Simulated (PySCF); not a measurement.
# YO radical: EPR parameters

What do calculations give for the EPR parameters of YO radical (`[O]=[Y]`)?

Programs: PySCF 2.14.0, with routines of our own; each step states its level. All values are computed. Atoms count from 0.

**Experimental background.**

From Aldegunde, Hutson, Hyperfine structure of 2Sigma molecules containing alkaline-earth atoms, arXiv:1711.09467: a(iso) of 89Y -807.5 MHz; a(iso) of 17O -16.8 MHz.

How close the calculation comes is told below.

## (1) The system as given

2 atoms, charge 0, multiplicity 2; geometry from: GFN2-xTB.

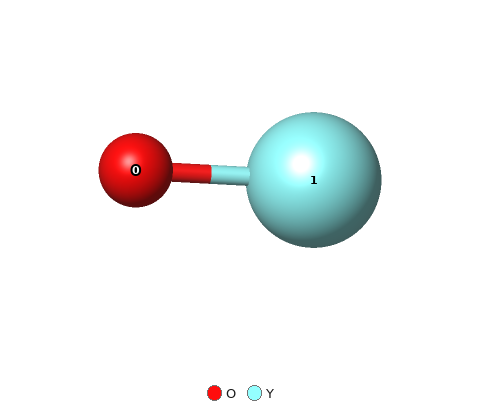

The starting geometry (oxygen red, yttrium teal); sticks join atoms by distance alone.

## (2) Optimising the geometry at PBE0-D3(BJ)/def2-SVP

Job settings and geometry (Å):

```
{"job": {"xc": "PBE0", "basis": "def2-SVP", "d3": "d3bj", "grid": 1, "maxiter": 30, "shake": 0.01, "kind": "geom"}, "charge": 0, "multiplicity": 2}
O      0.964840    -0.028230     0.001080
Y     -0.947350    -0.000580    -0.013200
```

Launch:

```bash
$ OMP_NUM_THREADS=1 python heavy_run.py task.json out
```

The driver reads the jobs from task.json and runs them one after another.

The program printed:

```text
step   0  E = -113.37622328  max force = 0.074370
step   1  E = -113.38053951  max force = 0.071014
step   2  E = -113.38507603  max force = 0.017094
step   3  E = -113.38542527  max force = 0.002725
step   4  E = -113.38543255  max force = 0.000157
optimisation converged
```

Wall time 3.7 s (1 thread of Intel Xeon 6975P-C, shared host); peak memory 0.26 GiB.

The steps of the relaxation:

```csv
step,energy from step 0 (eV),largest force component (eV/Å)
0,0.0000,3.8243
1,-0.1175,3.6517
2,-0.2409,0.8790
3,-0.2504,0.1401
4,-0.2506,0.0081
```

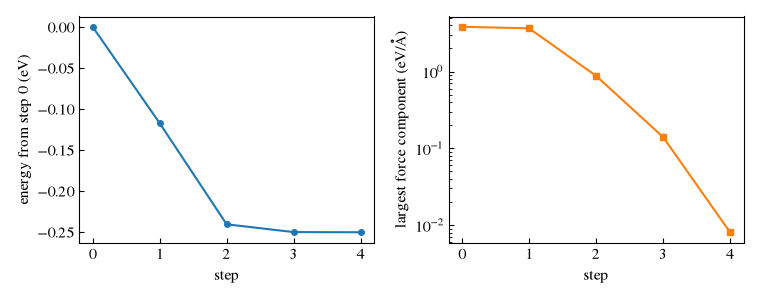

Energy and largest force along the relaxation.

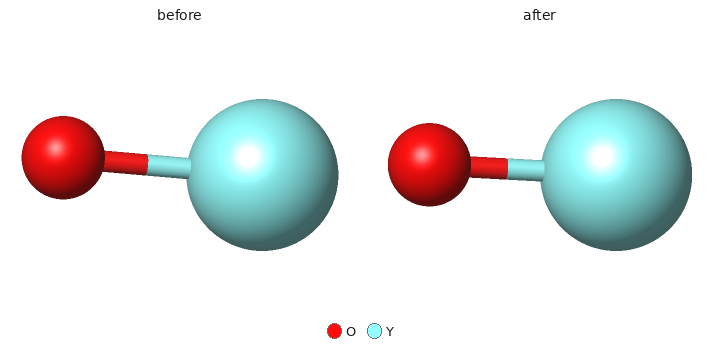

Before and after, at one scale.

The bond:

```csv
bond,before (Å),after (Å),change (Å)
O0–Y1,1.912,1.791,-0.121
```

The end geometry stands in the next job.

```csv
at the end point,value
point group (found at 0.08 Å tolerance),Cinfv
"rotational constants (GHz, main isotopes)","11.619, 11.619"
dipole moment (D),4.60
⟨S²⟩,0.752
```

## (3) EPR parameters: PBE0/pcH-1 Y:dyall-v2z, spin–orbit

Job settings and geometry (Å):

```
{"job": {"kind": "hepr", "xc": "PBE0", "basis": {"default": "pcH-1", "Y": "dyall-v2z"}, "rel": "so"}, "charge": 0, "multiplicity": 2}
O      0.904262    -0.000628    -0.009094
Y     -0.886778    -0.028181    -0.003026
```

With the program's defaults for keys left out, this is: PBE0/pcH-1 Y:dyall-v2z EPR parameters from three collinear SCF solutions, X2C with spin-orbit coupling, screened-nuclear two-electron part, Gaussian nuclei, gas phase.

The program printed:

```text
spin-free SCF
coarse grid: 13184 points
cycle   1  E = -3459.6066991483  dE =  3.602e-02  |g| = 8.916e-01  |ddm| = 1.543e+00
cycle   2  E = -3452.6819091626  dE =  6.925e+00  |g| = 2.706e+00  |ddm| = 2.205e+00
cycle   3  E = -3459.8723131347  dE = -7.190e+00  |g| = 3.460e-01  |ddm| = 2.081e+00
cycle   4  E = -3459.9321787684  dE = -5.987e-02  |g| = 2.075e-01  |ddm| = 4.205e-01
cycle   5  E = -3459.9421883549  dE = -1.001e-02  |g| = 5.408e-02  |ddm| = 2.170e-01
cycle   6  E = -3459.9432452802  dE = -1.057e-03  |g| = 2.936e-02  |ddm| = 4.317e-02
cycle   7  E = -3459.9436795620  dE = -4.343e-04  |g| = 9.324e-03  |ddm| = 2.779e-02
cycle   8  E = -3459.9437444446  dE = -6.488e-05  |g| = 2.468e-03  |ddm| = 1.891e-02
cycle   9  E = -3459.9437490885  dE = -4.644e-06  |g| = 8.133e-04  |ddm| = 5.774e-03
final grid: 25256 points
cycle  10  E = -3459.9439577824  dE =  7.940e-07  |g| = 2.977e-03  |ddm| = 1.781e-03
cycle  11  E = -3459.9439397265  dE =  1.806e-05  |g| = 7.237e-03  |ddm| = 4.438e-03
cycle  12  E = -3459.9439597760  dE = -2.005e-05  |g| = 7.501e-04  |ddm| = 3.688e-03
cycle  13  E = -3459.9439599992  dE = -2.232e-07  |g| = 4.301e-05  |ddm| = 3.693e-04
cycle  14  E = -3459.9439600005  dE = -1.277e-09  |g| = 1.580e-05  |ddm| = 6.261e-05
converged SCF energy = -3459.9439600005
two-component SCF, magnetisation along principal axis 1
cycle   1  E = -3459.8088207688  dE = -3.460e+03  |FDS-SDF| = 3.619e+01
cycle   2  E = -3460.1045650306  dE = -2.957e-01  |FDS-SDF| = 1.389e-01
cycle   3  E = -3460.1046990200  dE = -1.340e-04  |FDS-SDF| = 4.171e-03
cycle   4  E = -3460.1047001057  dE = -1.086e-06  |FDS-SDF| = 1.888e-03
cycle   5  E = -3460.1047001712  dE = -6.549e-08  |FDS-SDF| = 8.640e-04
cycle   6  E = -3460.1047002207  dE = -4.958e-08  |FDS-SDF| = 6.919e-04
cycle   7  E = -3460.1047003162  dE = -9.542e-08  |FDS-SDF| = 4.222e-05
cycle   8  E = -3460.1047003187  dE = -2.556e-09  |FDS-SDF| = 1.523e-05
converged, E = -3460.1047003187
two-component SCF, magnetisation along principal axis 2
cycle   1  E = -3459.8088207688  dE = -3.460e+03  |FDS-SDF| = 3.619e+01
cycle   2  E = -3460.1045654341  dE = -2.957e-01  |FDS-SDF| = 1.389e-01
cycle   3  E = -3460.1046995606  dE = -1.341e-04  |FDS-SDF| = 4.172e-03
cycle   4  E = -3460.1047006932  dE = -1.133e-06  |FDS-SDF| = 1.890e-03
cycle   5  E = -3460.1047007681  dE = -7.488e-08  |FDS-SDF| = 8.681e-04
cycle   6  E = -3460.1047008229  dE = -5.480e-08  |FDS-SDF| = 6.938e-04
cycle   7  E = -3460.1047009213  dE = -9.839e-08  |FDS-SDF| = 4.622e-05
cycle   8  E = -3460.1047009253  dE = -4.068e-09  |FDS-SDF| = 1.724e-05
converged, E = -3460.1047009253
two-component SCF, magnetisation along principal axis 3
cycle   1  E = -3459.8088207688  dE = -3.460e+03  |FDS-SDF| = 3.619e+01
cycle   2  E = -3460.1045654341  dE = -2.957e-01  |FDS-SDF| = 1.389e-01
cycle   3  E = -3460.1046995606  dE = -1.341e-04  |FDS-SDF| = 4.172e-03
cycle   4  E = -3460.1047006932  dE = -1.133e-06  |FDS-SDF| = 1.890e-03
cycle   5  E = -3460.1047007681  dE = -7.488e-08  |FDS-SDF| = 8.681e-04
cycle   6  E = -3460.1047008229  dE = -5.480e-08  |FDS-SDF| = 6.938e-04
cycle   7  E = -3460.1047009213  dE = -9.838e-08  |FDS-SDF| = 4.622e-05
cycle   8  E = -3460.1047009253  dE = -4.073e-09  |FDS-SDF| = 1.724e-05
converged, E = -3460.1047009253

g tensor 2.00116 2.00116 2.00244   isotropic 2.00159

Hyperfine (MHz)
atom isotope      a_iso        A1        A2        A3
  0    17O      -14.20     -14.43     -14.43     -13.74
  1    89Y     -777.49    -794.05    -769.20    -769.20

Field gradients (au) and densities at the nuclei (bohr^-3)
atom        Vxx        Vyy        Vzz        centre      nuclear mean
  0 O      0.2148     0.2149    -0.4297        312.796        312.785
  1 Y      1.1917     1.1917    -2.3834      66319.999      65499.438
without picture change
  1 Y                           -2.4065                    123916.086
```

Wall time 15 s (1 thread of Intel Xeon 6975P-C, shared host); peak memory 0.64 GiB.

Key values:

```csv
quantity,value
g(iso),2.0016
```

Mulliken spin populations:

```csv
atom,value (e)
O0,-0.05
Y1,1.05
```

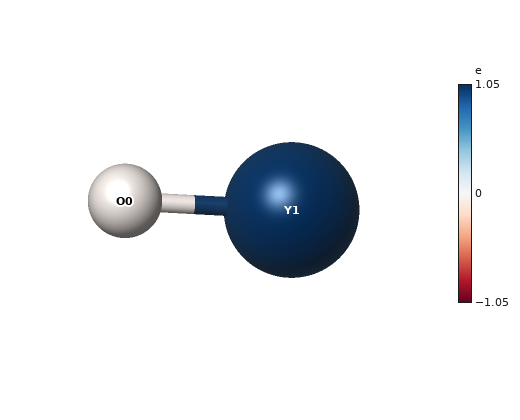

Mulliken spin populations, as colours on the atoms.

Orbitals, density, ELF and potential are computed afterwards from the orbital file.

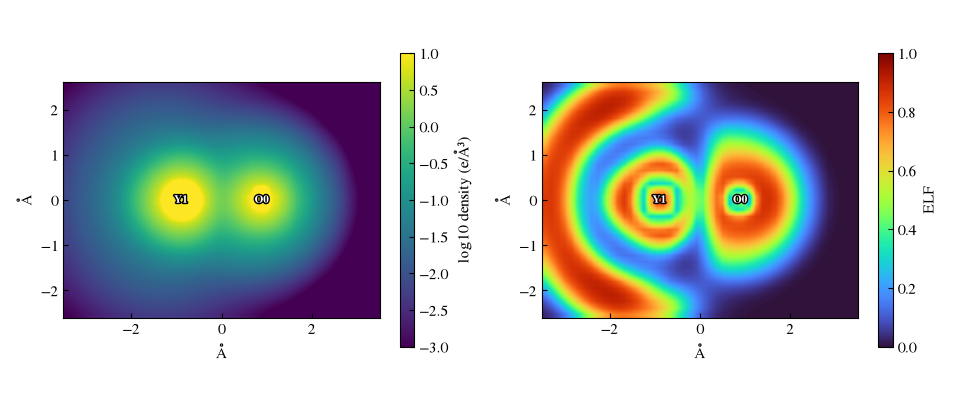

Density (left) and ELF (right) in a plane through or near 2 of the atoms.

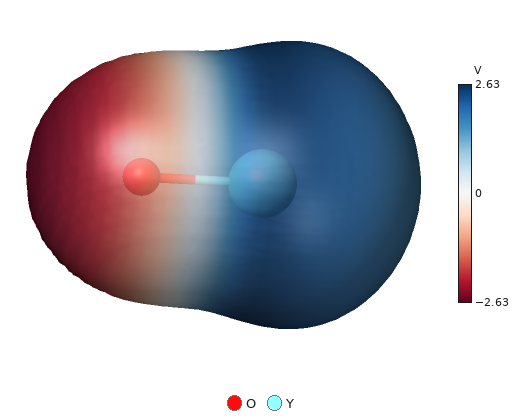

Electrostatic potential on the surface of density 0.002 e/bohr³; red is low, blue high. It runs from -2.60 V near O0 to 2.63 V near Y1.

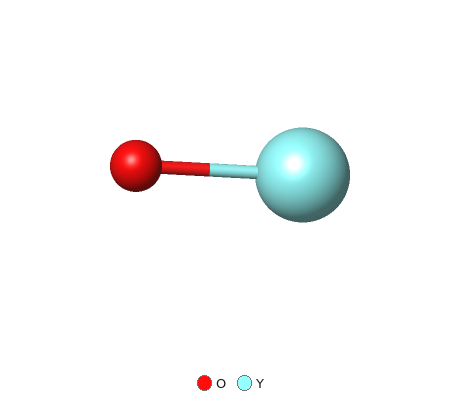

Spin density at ±0.4 e/Å³ (alpha excess blue, beta excess red).

## (4) EPR parameters: PBE0/pcH-1 Y:dyall-v2z, spin-free

Job settings and geometry (Å):

```
{"job": {"kind": "hepr", "xc": "PBE0", "basis": {"default": "pcH-1", "Y": "dyall-v2z"}, "rel": "sf"}, "charge": 0, "multiplicity": 2}
O      0.904262    -0.000628    -0.009094
Y     -0.886778    -0.028181    -0.003026
```

Method: PBE0/pcH-1 Y:dyall-v2z EPR parameters from three collinear SCF solutions, X2C without spin-orbit coupling, Gaussian nuclei, gas phase.

The program printed:

```text
spin-free SCF
coarse grid: 13184 points
cycle   1  E = -3459.6066991483  dE =  3.602e-02  |g| = 8.916e-01  |ddm| = 1.543e+00
cycle   2  E = -3452.6819091626  dE =  6.925e+00  |g| = 2.706e+00  |ddm| = 2.205e+00
cycle   3  E = -3459.8723131347  dE = -7.190e+00  |g| = 3.460e-01  |ddm| = 2.081e+00
cycle   4  E = -3459.9321787684  dE = -5.987e-02  |g| = 2.075e-01  |ddm| = 4.205e-01
cycle   5  E = -3459.9421883549  dE = -1.001e-02  |g| = 5.408e-02  |ddm| = 2.170e-01
cycle   6  E = -3459.9432452802  dE = -1.057e-03  |g| = 2.936e-02  |ddm| = 4.317e-02
cycle   7  E = -3459.9436795620  dE = -4.343e-04  |g| = 9.324e-03  |ddm| = 2.779e-02
cycle   8  E = -3459.9437444446  dE = -6.488e-05  |g| = 2.468e-03  |ddm| = 1.891e-02
cycle   9  E = -3459.9437490885  dE = -4.644e-06  |g| = 8.133e-04  |ddm| = 5.774e-03
final grid: 25256 points
cycle  10  E = -3459.9439577824  dE =  7.940e-07  |g| = 2.977e-03  |ddm| = 1.781e-03
cycle  11  E = -3459.9439397265  dE =  1.806e-05  |g| = 7.237e-03  |ddm| = 4.438e-03
cycle  12  E = -3459.9439597760  dE = -2.005e-05  |g| = 7.501e-04  |ddm| = 3.688e-03
cycle  13  E = -3459.9439599992  dE = -2.232e-07  |g| = 4.301e-05  |ddm| = 3.693e-04
cycle  14  E = -3459.9439600005  dE = -1.277e-09  |g| = 1.580e-05  |ddm| = 6.261e-05
converged SCF energy = -3459.9439600005
two-component SCF, magnetisation along principal axis 1
cycle   1  E = -3459.9439600013  dE = -3.460e+03  |FDS-SDF| = 2.235e-05
cycle   2  E = -3459.9439600019  dE = -5.316e-10  |FDS-SDF| = 1.726e-05
converged, E = -3459.9439600019
two-component SCF, magnetisation along principal axis 2
cycle   1  E = -3459.9439600014  dE = -3.460e+03  |FDS-SDF| = 2.235e-05
cycle   2  E = -3459.9439600019  dE = -5.366e-10  |FDS-SDF| = 1.726e-05
converged, E = -3459.9439600019
two-component SCF, magnetisation along principal axis 3
cycle   1  E = -3459.9439600013  dE = -3.460e+03  |FDS-SDF| = 2.235e-05
cycle   2  E = -3459.9439600019  dE = -5.252e-10  |FDS-SDF| = 1.726e-05
converged, E = -3459.9439600019

g tensor 2.00238 2.00238 2.00249   isotropic 2.00242

Hyperfine (MHz)
atom isotope      a_iso        A1        A2        A3
  0    17O      -14.22     -14.41     -14.41     -13.85
  1    89Y     -778.35    -793.45    -770.80    -770.80

Field gradients (au) and densities at the nuclei (bohr^-3)
atom        Vxx        Vyy        Vzz        centre      nuclear mean
  0 O      0.2148     0.2148    -0.4296        312.796        312.785
  1 Y      1.1904     1.1904    -2.3809      66309.592      65489.022
without picture change
  1 Y                           -2.4045                    123917.624
```

Run time: 6.7 s. Hardware: 1 thread of Intel Xeon 6975P-C, shared host; peak memory 0.6 GiB.

From this job:

```csv
quantity,value
g(iso),2.0024
```

## (5) EPR parameters: PBE0/pcH-1 Y:dyall-v2z, non-relativistic

Job settings and geometry (Å):

```
{"job": {"kind": "hepr", "xc": "PBE0", "basis": {"default": "pcH-1", "Y": "dyall-v2z"}, "rel": "nr"}, "charge": 0, "multiplicity": 2}
O      0.904262    -0.000628    -0.009094
Y     -0.886778    -0.028181    -0.003026
```

Level: PBE0/pcH-1 Y:dyall-v2z EPR parameters from three collinear SCF solutions, non-relativistic, Gaussian nuclei, gas phase.

The program printed:

```text
non-relativistic SCF
coarse grid: 13184 points
cycle   1  E = -3408.1131113280  dE = -4.039e+01  |g| = 2.358e+00  |ddm| = 1.557e+00
cycle   2  E = -3401.4566232564  dE =  6.656e+00  |g| = 2.857e+00  |ddm| = 2.143e+00
cycle   3  E = -3406.5396780131  dE = -5.083e+00  |g| = 2.146e+00  |ddm| = 2.688e+00
cycle   4  E = -3407.9985948688  dE = -1.459e+00  |g| = 9.457e-01  |ddm| = 9.467e-01
cycle   5  E = -3408.4676165868  dE = -4.690e-01  |g| = 1.646e-01  |ddm| = 7.653e-01
cycle   6  E = -3408.4791367501  dE = -1.152e-02  |g| = 8.709e-02  |ddm| = 2.635e-01
cycle   7  E = -3408.4821495286  dE = -3.013e-03  |g| = 4.224e-02  |ddm| = 7.252e-02
cycle   8  E = -3408.4829867177  dE = -8.372e-04  |g| = 1.193e-02  |ddm| = 4.997e-02
cycle   9  E = -3408.4830616688  dE = -7.495e-05  |g| = 2.504e-03  |ddm| = 2.140e-02
cycle  10  E = -3408.4830666569  dE = -4.988e-06  |g| = 4.401e-04  |ddm| = 5.448e-03
final grid: 25256 points
cycle  11  E = -3408.4831696104  dE =  1.827e-07  |g| = 1.094e-03  |ddm| = 1.013e-03
cycle  12  E = -3408.4831658371  dE =  3.773e-06  |g| = 3.322e-03  |ddm| = 2.055e-03
cycle  13  E = -3408.4831700886  dE = -4.252e-06  |g| = 7.984e-05  |ddm| = 1.529e-03
cycle  14  E = -3408.4831700963  dE = -7.733e-09  |g| = 4.864e-05  |ddm| = 1.299e-04
converged SCF energy = -3408.4831700963
two-component SCF, magnetisation along principal axis 1
cycle   1  E = -3408.4831700963  dE = -3.408e+03  |FDS-SDF| = 6.878e-05
cycle   2  E = -3408.4831700984  dE = -2.055e-09  |FDS-SDF| = 7.443e-05
converged, E = -3408.4831700984
two-component SCF, magnetisation along principal axis 2
cycle   1  E = -3408.4831700963  dE = -3.408e+03  |FDS-SDF| = 6.878e-05
cycle   2  E = -3408.4831700984  dE = -2.052e-09  |FDS-SDF| = 7.443e-05
converged, E = -3408.4831700984
two-component SCF, magnetisation along principal axis 3
cycle   1  E = -3408.4831700963  dE = -3.408e+03  |FDS-SDF| = 6.878e-05
cycle   2  E = -3408.4831700984  dE = -2.062e-09  |FDS-SDF| = 7.442e-05
converged, E = -3408.4831700984

Hyperfine (MHz)
atom isotope      a_iso        A1        A2        A3
  0    17O      -12.20     -12.42     -12.42     -11.76
  1    89Y     -658.22    -670.84    -651.90    -651.90

Field gradients (au) and densities at the nuclei (bohr^-3)
atom        Vxx        Vyy        Vzz        centre      nuclear mean
  0 O      0.1948     0.1948    -0.3896        309.265        309.252
  1 Y      1.1345     1.1345    -2.2689      40950.051      40859.033
```

Wall time 5.2 s (1 thread of Intel Xeon 6975P-C, shared host); peak memory 0.56 GiB.

## (6) Outcome

```
                                                 quantity                            value
                                              point group                            Cinfv
                     rotational constants (main isotopes)                 11.62, 11.62 GHz
      g(iso) (step 3, PBE0/pcH-1 Y:dyall-v2z, spin–orbit)                           2.0016
      a(iso) (step 3, PBE0/pcH-1 Y:dyall-v2z, spin–orbit)  89Y Y1 -777.5, 17O O0 -14.2 MHz
                    surface potential, least and greatest               -2.60 V and 2.63 V
       g(iso) (step 4, PBE0/pcH-1 Y:dyall-v2z, spin-free)                           2.0024
       a(iso) (step 4, PBE0/pcH-1 Y:dyall-v2z, spin-free)  89Y Y1 -778.4, 17O O0 -14.2 MHz
a(iso) (step 5, PBE0/pcH-1 Y:dyall-v2z, non-relativistic)  89Y Y1 -658.2, 17O O0 -12.2 MHz
```

**Reading.** Over 4 steps the energy fell by 0.251 eV; of the close pairs, O0–Y1 changed most, 1.912 to 1.791 Å. Without spin-orbit coupling g stays near the free electron's, so those rows hold no g shift.

Measured a(iso) of 89Y: -808 MHz (Ne matrix; Aldegunde, Hutson, Hyperfine structure of 2Sigma molecules containing alkaline-earth atoms, arXiv:1711.09467); step 3, PBE0/pcH-1 Y:dyall-v2z, spin–orbit gives -777 MHz.

Measured a(iso) of 89Y: -763 MHz (gas; Aldegunde, Hutson, Hyperfine structure of 2Sigma molecules containing alkaline-earth atoms, arXiv:1711.09467); step 3, PBE0/pcH-1 Y:dyall-v2z, spin–orbit gives -777 MHz.

Measured a(iso) of 17O: -17 MHz (Ne matrix; Aldegunde, Hutson, Hyperfine structure of 2Sigma molecules containing alkaline-earth atoms, arXiv:1711.09467); step 3, PBE0/pcH-1 Y:dyall-v2z, spin–orbit gives -14 MHz.

Measured a(iso) of 89Y: -808 MHz (Ne matrix; Aldegunde, Hutson, Hyperfine structure of 2Sigma molecules containing alkaline-earth atoms, arXiv:1711.09467); step 4, PBE0/pcH-1 Y:dyall-v2z, spin-free gives -778 MHz.

Measured a(iso) of 89Y: -763 MHz (gas; Aldegunde, Hutson, Hyperfine structure of 2Sigma molecules containing alkaline-earth atoms, arXiv:1711.09467); step 4, PBE0/pcH-1 Y:dyall-v2z, spin-free gives -778 MHz.

Measured a(iso) of 17O: -17 MHz (Ne matrix; Aldegunde, Hutson, Hyperfine structure of 2Sigma molecules containing alkaline-earth atoms, arXiv:1711.09467); step 4, PBE0/pcH-1 Y:dyall-v2z, spin-free gives -14 MHz.

Measured a(iso) of 89Y: -808 MHz (Ne matrix; Aldegunde, Hutson, Hyperfine structure of 2Sigma molecules containing alkaline-earth atoms, arXiv:1711.09467); step 5, PBE0/pcH-1 Y:dyall-v2z, non-relativistic gives -658 MHz.

Measured a(iso) of 89Y: -763 MHz (gas; Aldegunde, Hutson, Hyperfine structure of 2Sigma molecules containing alkaline-earth atoms, arXiv:1711.09467); step 5, PBE0/pcH-1 Y:dyall-v2z, non-relativistic gives -658 MHz.

Measured a(iso) of 17O: -17 MHz (Ne matrix; Aldegunde, Hutson, Hyperfine structure of 2Sigma molecules containing alkaline-earth atoms, arXiv:1711.09467); step 5, PBE0/pcH-1 Y:dyall-v2z, non-relativistic gives -12 MHz.
